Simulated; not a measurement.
# KI (Fm-3m): how far a G0W0 gap depends on its settings

Aim: test how the G0W0 gap of the published phase of KI (Fm-3m) moves with the number of bands, the screening cutoff and the other choices.

Program: the unnamed code. G0W0, plane waves. Spin-unpolarised throughout; all numbers are computed.

2 further runs of the same task are left out: 2 that didn't finish.

## Step 1: The cell

The cell was relaxed beforehand with r2SCAN.

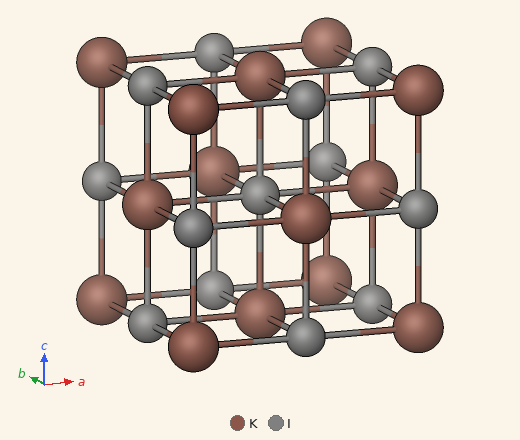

View slightly off an axis; potassium brown, iodine grey. The conventional cell is drawn.

Coordinates:

```cif
data_structure
_symmetry_space_group_name_H-M 'Fm-3m'
_symmetry_Int_Tables_number 225
_cell_length_a 7.0891
_cell_length_b 7.0891
_cell_length_c 7.0891
_cell_angle_alpha 90.000
_cell_angle_beta 90.000
_cell_angle_gamma 90.000
_cell_volume 356.27
loop_
_atom_site_label
_atom_site_type_symbol
_atom_site_symmetry_multiplicity
_atom_site_Wyckoff_symbol
_atom_site_fract_x
_atom_site_fract_y
_atom_site_fract_z
_atom_site_occupancy
K1 K 4 a 0.00000 0.00000 0.00000 1
I1 I 4 b 0.50000 0.00000 0.00000 1
```

## Step 2: From PBE, 60 empty bands, 80 eV

input.yaml reads:

```yaml
crystal:
  lattice:
    - [0.0, 3.5445661619, 3.5445661619]
    - [3.5445661619, 0.0, 3.5445661619]
    - [3.5445661619, 3.5445661619, 0.0]
  atoms:
    - { symbol: K, position: [0.0, 0.0, 0.0] }
    - { symbol: I, position: [0.5, 0.5, 0.5] }
kpoints:
  mp_grid: { grid: [2, 2, 2] }
hamiltonian:
  xc: pbe
scf:
  occupations: { method: fixed }
gw:
  n_empty_bands: 60
  ecut_chi: 80
  qp_bands: [v1, c1]
  qp_kpoints: band_edges
  screening: { model: godby_needs }
```

The run is started by

```
$ dft run input.yaml --threads 4 --pin off --max-ram 3686MiB --backend cpu --events-out ev --progress --plain --runs-dir out
```

The log of the run:

```text
Warning: RAYON_NUM_THREADS=4 ignored (pool sized by the plan → 4); use --threads N
Engine: dft, aarch64-unknown-linux-gnu
Pseudopotentials: kind: paw
Pseudopotential: K, paw, valence charge 9, recommended cutoff 420 eV (normal), K.paw
Pseudopotential: I, paw, valence charge 17, recommended cutoff 420 eV (normal), I.paw
Functional definition: PBE
  parameter kappa = 0.804
  parameter beta = 0.06672455060314922
  exchange = pbe_x(kappa = kappa, mu = beta*pi^2/3)
  correlation = pbe_c(beta = beta)
Crystal: 2 atoms, lattice volume = 89.067 Å³
Basis set: ecut = 420 eV, 1807 PW (Γ)
Bands: 17, of which v1, the nominal top of the filled ones, is band 13 counted from 1 (12 counted from 0)
Symmetry: 48 space group operations
Space group: Fm-3m (ITA 225), of the structure as read, at distance tolerance 4.5e-5 Å
k-points: 3 of 8
Non-local potential: K, projectors of the file, l = 0: 3, l = 1: 2, l = 2: 2
Non-local potential: I, projectors of the file, l = 0: 2, l = 1: 2, l = 2: 2, l = 3: 2
PAW form: soft (Blöchl's): semilocal exchange-correlation on the pseudo side does not see the compensation charge
PAW one-centre angular grid: K, 110 points (default); XC on 64 Gauss nodes
PAW one-centre angular grid: I, 590 points (default); XC on 64 Gauss nodes
Initial density: superposition of atomic densities (neutral atoms: chi_scale 0, normalization atom), corrected by the library's trained network
Initial wavefunctions: pseudopotential atomic-orbital guess
Functional: x = pbe(κ = 0.804, μ = 0.2195149727645171), c = pbe(β = 0.06672455060314922)
SCF iter   1: F=—  HF=-9053.548685 eV  |F-HF|=—  |Δ(HF+E_count)|=         —  Δρ=1.55e-3  dr2=6.62e-3  ethr=1.77e-3  ⟨swp⟩=5.7  Hψ=239  notcnv=0  defer=2
preconditioner: auto → none  [insulator: Δε(μ)=3.936 eV  Ē_g=13.851 eV  n_scr=14 (ndim 8)  ℏωp=14.7 eV  f_vac=0.141  ε∞_Penn≈2.1]
SCF iter   2: F=—  HF=-9053.546867 eV  |F-HF|=—  |Δ(HF+E_count)|=   1.82e-3  Δρ=5.44e-4  dr2=3.02e-4  ethr=2.55e-5  ⟨swp⟩=3.0  Hψ=123  notcnv=0  defer=4
SCF iter   3: F=—  HF=-9053.546977 eV  |F-HF|=—  |Δ(HF+E_count)|=   1.11e-4  Δρ=2.33e-4  dr2=6.48e-5  ethr=1.16e-6  ⟨swp⟩=2.0  Hψ=98  notcnv=0  defer=4
SCF iter   4: F=—  HF=-9053.547064 eV  |F-HF|=—  |Δ(HF+E_count)|=   8.67e-5  Δρ=4.66e-5  dr2=1.72e-6  ethr=2.49e-7  ⟨swp⟩=3.3  Hψ=95  notcnv=0  defer=4
iter 5 did not close the SCF: its close was put off for the readings that it lacked (scf_convergence_deferred on its scf_iter line)
SCF iter   5: F=-9053.547067 eV  HF=-9053.547067 eV  |F-HF|=1.80e-8  |Δ(HF+E_count)|=   3.53e-6  Δρ=5.45e-6  dr2=4.63e-8  ethr=6.63e-9  ⟨swp⟩=3.0  Hψ=97  notcnv=0  defer=4
SCF iter   6: F=-9053.547067 eV  HF=-9053.547067 eV  |F-HF|=1.76e-10  |Δ(HF+E_count)|=   5.12e-9  Δρ=1.17e-6  dr2=8.25e-10  ethr=1.78e-10  ⟨swp⟩=4.7  Hψ=255  notcnv=0
SCF 1 converged in 6 iterations: F = -9053.547067 eV  dr2 = 8.25e-10
NSCF: frozen V_eff on 3 k-points
G₀W₀ screening: q 1/3
G₀W₀ screening: q 2/3
G₀W₀ screening: q 3/3
G₀W₀ self-energy: k 1/3
G₀W₀ self-energy: k 2/3
G₀W₀ self-energy: k 3/3
NSCF: frozen V_eff on 1 k-points
NSCF: frozen V_eff on 1 k-points
SCF converged after 6 iterations
Free energy (F): -9053.547067 eV
Harris-Foulkes:  -9053.547067 eV  (|F-HF|=1.76e-10)
Internal energy: -9053.547067 eV  (E = F + TS)
E sigma→0 (E₀):  -9053.547067 eV
Fermi energy:    2.274697 eV
--- Per-component energies (eV) ---
  E_band       = -521.359288
  E_kinetic    = 443.626819
  E_local      = -2844.760966  (includes V_loc(G=0)·N_el)
  E_nonlocal   = -77.189998
  E_hartree    = 1349.277562
  E_xc         = -263.609630
  E_vxc        = -293.967610  (∫ρ·V_xc dr)
  E_paw        = -5599.339237  (= ΣΔE_a)
  E_vpaw       = -447.621765  (= ΣTr[D̂ρ^β])
  E_aug_tail   = 0.000005  (compensation charges beyond the density's cutoff)
  E_ewald      = -2061.551622
  E_smearing   = -0.000000  (= −TS)
  E_closure    = -0.000000  (closes the sum)
  Σ components = -9053.547067   (vs F -9053.547067, Δ=0.00e0)
--- Band table (eV) ---
  k-point 0: bands = ["-40.3777", "-40.3777", "-40.3752", "-40.3752", "-40.3752", "-26.3587", "-9.8439", "-9.8439", "-9.8439", "-8.1882", "2.2747", "2.2747", "2.2747", "6.1869", "8.7241", "8.7241", "8.7241"]
  k-point 1: bands = ["-40.3777", "-40.3777", "-40.3752", "-40.3752", "-40.3752", "-26.3567", "-9.9731", "-9.8462", "-9.8462", "-7.9302", "0.9655", "1.9421", "1.9421", "7.7637", "9.9225", "10.3704", "10.3704"]
  k-point 2: bands = ["-40.3777", "-40.3777", "-40.3752", "-40.3751", "-40.3751", "-26.3561", "-9.8866", "-9.8612", "-9.8612", "-8.0474", "1.2842", "1.9099", "1.9099", "7.1893", "7.9671", "10.2826", "10.8598"]
--- G₀W₀: ω_p = 20.0625 eV, 8 q-points, 60 empty bands' worth ---
  eigenvalues of the whole cell's RPA ε∞ on this k-mesh (on a slab, of 1 + 4πα/V) = 3.2151, 3.2151, 3.2151; static W/v taken at q = 0 is 0.311035
  GN-PPA: 51940/162445 pairs with Re ω̃² < 0 across q-mesh
  bands read: the sum over 73 bands ends inside a degenerate multiplet in 2 slots, whose members it reads at an even weight; the widest, k=0: bands 73 to 75 (counted from 1) at 1/3 each
  gw.qp_kpoints: band_edges: 3 of 3 stored k-points solved, in 1 pass; an edge of the gap read off the rows below is read off those points alone
    ik  band        ε_KS         Σx   Σc(E_QP)       V_xc       Z   E_QP_lin       E_QP  E_QP is
     0    13      2.2747   -17.5797     2.2372   -14.1469  0.8114     1.0672     1.0792  root
     0    14      6.1869    -3.9930    -3.1614    -7.7675  0.8435     6.8030     6.8001  root
     1    13      1.9421   -16.9873     2.2244   -13.5130  0.8111     0.6790     0.6921  root
     1    14      7.7637    -3.4587    -3.0740    -7.0910  0.8416     8.3246     8.3221  root
     2    13      1.9099   -17.0904     2.2350   -13.5775  0.8113     0.6183     0.6320  root
     2    14      7.1893    -3.0424    -3.0390    -6.8114  0.8429     7.9235     7.9192  root
```

It took 1.9 s on 4 threads of Arm Neoverse N1, shared host; peak memory 0.32 GiB.

On its 2×2×2 mesh the gap goes from 3.91 eV (PBE) to 5.72 eV, a shift of +1.81 eV, with 60 empty bands and a screening cutoff of 80 eV. The renormalisation factors Z of the two edge bands lie between 0.81 and 0.84.

## Step 3: From HSE06, 60 empty bands, 80 eV

Edit input.yaml of step 2 so:

```diff
@@ -11,3 +11,3 @@
 hamiltonian:
-  xc: pbe
+  xc: hse06
 scf:
@@ -19,2 +19,2 @@
   qp_kpoints: band_edges
-  screening: { model: godby_needs }
+  screening: { model: contour_deformation }
```

The run is started by

```
$ dft run input.yaml --threads 4 --pin off --max-ram 3686MiB --backend cpu --events-out ev --progress --plain --runs-dir out
```

The log of the run:

```text
Warning: RAYON_NUM_THREADS=4 ignored (pool sized by the plan → 4); use --threads N
exact exchange: scf.exx.singularity resolves to wigner_seitz, which cuts the screened interaction at the faces of the exchange supercell's Wigner-Seitz cell, so that each pair interacts once, at the shortest of its separations (the periodic images that this leaves out come, for a point-like exchange hole, to about 0.014 eV on a filled level). The cut falls within the interaction's reach, and what an exchange supercell this small leaves in the energy, the band gaps and, where it is computed, the pressure is not bounded here. The exchange supercell (the smallest cell that an SCF of this deck is solved on times the 2×2×2 mesh of the exchange sum) has its nearest image at L = 10.03 Å, 2.08 times the interaction's range 1/ω = 4.81 Å. A denser mesh of the exchange sum (kpoints.mp_grid; where a k-mesh is refused, the cell repeated along its short axes), shrinks what is left. The k-mesh (kpoints.mp_grid) can leave an error of its own, as it does under a semilocal functional: two runs of this structure under PBE, one on that k-mesh and one on a denser one or on the cell repeated (per cell), show about how large it is in the energy; in a metal the hybrid's can be larger than they show. Converge the k-mesh under the hybrid itself. See scf.exx.q_mesh
Engine: dft, aarch64-unknown-linux-gnu
Pseudopotentials: kind: paw
Pseudopotential: K, paw, valence charge 9, recommended cutoff 420 eV (normal), K.paw
Pseudopotential: I, paw, valence charge 17, recommended cutoff 420 eV (normal), I.paw
Functional definition: HSE06
  parameter a = 0.25
  parameter omega = 0.11/bohr
  exchange = pbe_x - a*pbe_x_sr(omega) + a*exact_x_sr(omega)
  correlation = pbe_c
davidson cushion auto → on  (no smearing: the cushion is to keep the highest requested band from converging to the state above it; pin scf.eigensolver.cushion to override)
Crystal: 2 atoms, lattice volume = 89.067 Å³
Basis set: ecut = 420 eV, 1807 PW (Γ)
Bands: 17, of which v1, the nominal top of the filled ones, is band 13 counted from 1 (12 counted from 0)
Symmetry: 48 space group operations
Space group: Fm-3m (ITA 225), of the structure as read, at distance tolerance 4.5e-5 Å
k-points: 3 of 8
Non-local potential: K, projectors of the file, l = 0: 3, l = 1: 2, l = 2: 2
Non-local potential: I, projectors of the file, l = 0: 2, l = 1: 2, l = 2: 2, l = 3: 2
PAW form: soft (Blöchl's): semilocal exchange-correlation on the pseudo side does not see the compensation charge
PAW frozen core: K, regenerated for the run's functional, and the local potential with it (the file was generated under x = pbe(κ = 0.804, μ = 0.2195149727645171), c = pbe(β = 0.06672455060314922))
PAW frozen core: I, regenerated for the run's functional, and the local potential with it (the file was generated under x = pbe(κ = 0.804, μ = 0.2195149727645171), c = pbe(β = 0.06672455060314922))
PAW one-centre angular grid: K, 110 points (default); XC on 64 Gauss nodes
PAW one-centre angular grid: I, 590 points (default); XC on 96 Gauss nodes
Initial density: superposition of atomic densities (neutral atoms: chi_scale 0, normalization atom), corrected by the library's trained network
Initial wavefunctions: pseudopotential atomic-orbital guess
Functional: x = pbe(κ = 0.804, μ = 0.2195149727645171), c = pbe(β = 0.06672455060314922), warm-up for x = pbe(κ = 0.804, μ = 0.2195149727645171) + 0.25 (exact − pbe) at short range (hse, ω = 0.20786987370883472 Å⁻¹), c = pbe(β = 0.06672455060314922); HSE06 as pw.x's `hse` composes it (authors' and Libxc's form: `xc: wpbeh`)
SCF iter   1: F=—  HF=-9053.547172 eV  |F-HF|=—  |Δ(HF+E_count)|=         —  Δρ=1.46e-3  dr2=5.50e-3  ethr=1.77e-3  ⟨swp⟩=14.3  Hψ=265  notcnv=0
preconditioner: auto → none  [insulator: Δε(μ)=3.935 eV  Ē_g=13.906 eV  n_scr=14 (ndim 8)  ℏωp=14.7 eV  f_vac=0.141]
iter 2 solved again at ethr=1.13e-6 eV; its pass at ethr=2.11e-5 eV (dr2=2.93e-4 eV) is discarded
SCF iter   2: F=-9053.546829 eV  HF=-9053.546636 eV  |F-HF|=1.93e-4  |Δ(HF+E_count)|=   5.36e-4  Δρ=4.76e-4  dr2=2.90e-4  ethr=1.13e-6  ⟨swp⟩=4.0  Hψ=302  notcnv=0  defer=2
SCF 1 stopped early in 2 iterations: F = -9053.546829 eV  dr2 = 2.90e-4
Initial density: handed on by an earlier stage of this run
Initial wavefunctions: those handed on with the density
Functional: x = pbe(κ = 0.804, μ = 0.2195149727645171) + 0.25 (exact − pbe) at short range (hse, ω = 0.20786987370883472 Å⁻¹), c = pbe(β = 0.06672455060314922); HSE06 as pw.x's `hse` composes it (authors' and Libxc's form: `xc: wpbeh`)
Exchange kernel: α = 0.2500, screened, ω = 0.2079 Å⁻¹, Wigner–Seitz truncation, v(0) = 859.4734 eV·Å³, q-mesh 2×2×2, nearest image of the exchange supercell L = 10.03 Å, pair-density grid 18×18×18, without the augmentation charges, whose exchange is taken in its separable form by FFT convolution over the k-point mesh (sized by the pseudopotential files, 30×30×30 at the most), smooth part of the exact exchange by density-matrix convolution
Frozen-core exchange: fock
SCF iter   1: F=—  HF=-9059.292810 eV  |F-HF|=—  |Δ(HF+E_count)|=         —  Δρ=1.80e-3  dr2=3.21e-3  ethr=1.12e-5  ⟨swp⟩=8.3  Hψ=241  notcnv=0
preconditioner: auto → none  [insulator: Δε(μ)=4.945 eV  Ē_g=15.532 eV  n_scr=14 (ndim 8)  ℏωp=14.7 eV  f_vac=0.151]
SCF iter   2: F=—  HF=-9059.292622 eV  |F-HF|=—  |Δ(HF+E_count)|=   1.89e-4  Δρ=8.44e-4  dr2=6.48e-4  ethr=1.12e-5  ⟨swp⟩=3.3  Hψ=130  notcnv=0
SCF iter   3: F=—  HF=-9059.294869 eV  |F-HF|=—  |Δ(HF+E_count)|=   2.25e-3  Δρ=2.52e-4  dr2=6.67e-5  ethr=1.91e-6  ⟨swp⟩=5.0  Hψ=170  notcnv=0
SCF iter   4: F=—  HF=-9059.294870 eV  |F-HF|=—  |Δ(HF+E_count)|=   1.64e-6  Δρ=5.46e-5  dr2=3.16e-6  ethr=2.38e-7  ⟨swp⟩=4.0  Hψ=144  notcnv=0
SCF iter   5: F=-9059.294897 eV  HF=-9059.294897 eV  |F-HF|=8.37e-8  |Δ(HF+E_count)|=   2.72e-5  Δρ=2.88e-5  dr2=4.52e-7  ethr=4.79e-9  ⟨swp⟩=6.3  Hψ=191  notcnv=0  defer=5
SCF 2 stopped early in 5 iterations: F = -9059.294897 eV  dr2 = 4.52e-7
hybrid outer 1: dexx = +2.373e-3 eV, tail = 7.39e-6 eV
Exchange kernel: α = 0.2500, screened, ω = 0.2079 Å⁻¹, Wigner–Seitz truncation, v(0) = 859.4734 eV·Å³, q-mesh 2×2×2, nearest image of the exchange supercell L = 10.03 Å, pair-density grid 18×18×18, without the augmentation charges, whose exchange is taken in its separable form by FFT convolution over the k-point mesh (sized by the pseudopotential files, 30×30×30 at the most), smooth part of the exact exchange by density-matrix convolution
Frozen-core exchange: fock
SCF iter   1: F=—  HF=-9059.294892 eV  |F-HF|=—  |Δ(HF+E_count)|=         —  Δρ=2.81e-5  dr2=4.24e-7  ethr=1.42e-7  ⟨swp⟩=3.3  Hψ=129  notcnv=0
preconditioner: auto → none  [insulator: Δε(μ)=4.960 eV  Ē_g=15.546 eV  n_scr=14 (ndim 8)  ℏωp=14.7 eV  f_vac=0.170]
SCF iter   2: F=-9059.294892 eV  HF=-9059.294892 eV  |F-HF|=1.04e-8  |Δ(HF+E_count)|=   1.50e-7  Δρ=1.12e-5  dr2=4.34e-8  ethr=1.51e-9  ⟨swp⟩=4.7  Hψ=159  notcnv=0
SCF 3 converged in 2 iterations: F = -9059.294892 eV  dr2 = 4.34e-8
hybrid outer 2: dexx = +6.466e-8 eV, tail = 9.63e-8 eV, Δε = 2.13e-3 eV (about 3.26e-4 eV left of the loop's levels)
NSCF: frozen V_eff on 3 k-points
Exchange-term sweep: 0 of 3 (spin, k) points
Exchange-term sweep: 1 of 3 (spin, k) points
Exchange-term sweep: 2 of 3 (spin, k) points
Exchange-term sweep: 3 of 3 (spin, k) points
G₀W₀ screening: q 1/3
G₀W₀ screening: q 2/3
G₀W₀ screening: q 3/3
G₀W₀ self-energy: k 1/3
G₀W₀ self-energy: k 2/3
G₀W₀ self-energy: k 3/3
NSCF: frozen V_eff on 1 k-points
NSCF: frozen V_eff on 1 k-points
hybrid SCF converged: 2 outer / 7 inner (+2 warm-up), last move |dexx| = 6.47e-8 eV, tail = 9.63e-8 eV
Stability not checked: this state was not tested for a lower state beside it, because the functional holds exact exchange (a hybrid, or Hartree-Fock), whose exchange loop this test does not read (fock_operator; see scf.lower_state_search)
Free energy (F): -9059.294892 eV
Frozen-core exchange: fock
Harris-Foulkes:  -9059.294892 eV  (|F-HF|=1.04e-8)
Internal energy: -9059.294892 eV  (E = F + TS)
E sigma→0 (E₀):  -9059.294892 eV
Fermi energy:    1.527416 eV
--- Per-component energies (eV) ---
  E_band       = -575.287219
  E_kinetic    = 443.529921
  E_local      = -2843.751553  (includes V_loc(G=0)·N_el)
  E_nonlocal   = -77.583814
  E_hartree    = 1349.050095
  E_xc         = -211.580646
  E_vxc        = -234.209124  (∫ρ·V_xc dr)
  E_exx        = -74.391159  (= α·E_x^exact, valence–valence)
  E_paw        = -5582.517473  (= ΣΔE_a)
  E_vpaw       = -412.585253  (= ΣTr[D̂ρ^β])
  E_aug_tail   = 0.000007  (compensation charges beyond the density's cutoff)
  E_ewald      = -2061.551622
  E_core_change = -0.498648  (= ΣΔE_core)
  E_smearing   = -0.000000  (= −TS)
  E_closure    = 0.000000  (closes the sum)
  Σ components = -9059.294892   (vs F -9059.294892, Δ=1.82e-12)
--- Band table (eV) ---
  k-point 0: bands = ["-43.3890", "-43.3890", "-43.3862", "-43.3862", "-43.3862", "-29.3822", "-11.5156", "-11.5156", "-11.5156", "-9.7841", "1.5274", "1.5274", "1.5274", "6.4868", "9.1451"]
  k-point 1: bands = ["-43.3890", "-43.3890", "-43.3863", "-43.3863", "-43.3862", "-29.3803", "-11.6614", "-11.5166", "-11.5166", "-9.4932", "0.1879", "1.1893", "1.1893", "8.0218", "10.3919"]
  k-point 2: bands = ["-43.3891", "-43.3889", "-43.3863", "-43.3863", "-43.3861", "-29.3796", "-11.5611", "-11.5341", "-11.5341", "-9.6284", "0.5021", "1.1480", "1.1480", "7.4689", "8.3219"]
  guard bands above this table: 2 of the run's 17 bands. The solve was not asked for them (output.publish_guard_bands: true or output.eigenvalues: true publishes all)
--- G₀W₀: contour deformation, 5 samples at zero and on the imaginary axis and 1 off it, 8 q-points, 60 empty bands' worth ---
  eigenvalues of the whole cell's RPA ε∞ on this k-mesh (on a slab, of 1 + 4πα/V) = 2.7248, 2.7248, 2.7248; static W/v taken at q = 0 is 0.367005
  bands read: the sum over 73 bands ends inside a degenerate multiplet in 1 slot, whose members it reads at an even weight; the widest, k=0: bands 73 to 75 (counted from 1) at 1/3 each
  gw.qp_kpoints: band_edges: 3 of 3 stored k-points solved, in 1 pass; an edge of the gap read off the rows below is read off those points alone
    ik  band        ε_KS         Σx   Σc(E_QP)       V_xc       Z   E_QP_lin       E_QP  E_QP is
     0    13      1.5274   -17.5674     1.9602   -14.8859  0.8205     0.8001     0.8061  root
     0    14      6.4868    -3.8827    -2.9566    -7.3693  0.8511     7.0198     7.0168  root
     1    13      1.1893   -17.0251     1.9538   -14.3030  0.8199     0.4141     0.4210  root
     1    14      8.0218    -3.3235    -2.8599    -6.6872  0.8487     8.5285     8.5257  root
     2    13      1.1480   -17.1089     1.9600   -14.3619  0.8199     0.3538     0.3611  root
     2    14      7.4689    -2.8604    -2.7966    -6.2718  0.8504     8.0877     8.0836  root
```

Wall time 15 s (4 threads of Arm Neoverse N1, shared host); peak memory 0.48 GiB.

On its 2×2×2 mesh the gap goes from 4.96 eV (HSE06) to 6.21 eV, a shift of +1.25 eV, with 60 empty bands and a screening cutoff of 80 eV. The renormalisation factors Z of the two edge bands lie between 0.82 and 0.85.

(Part 1 of 2 ends here.)
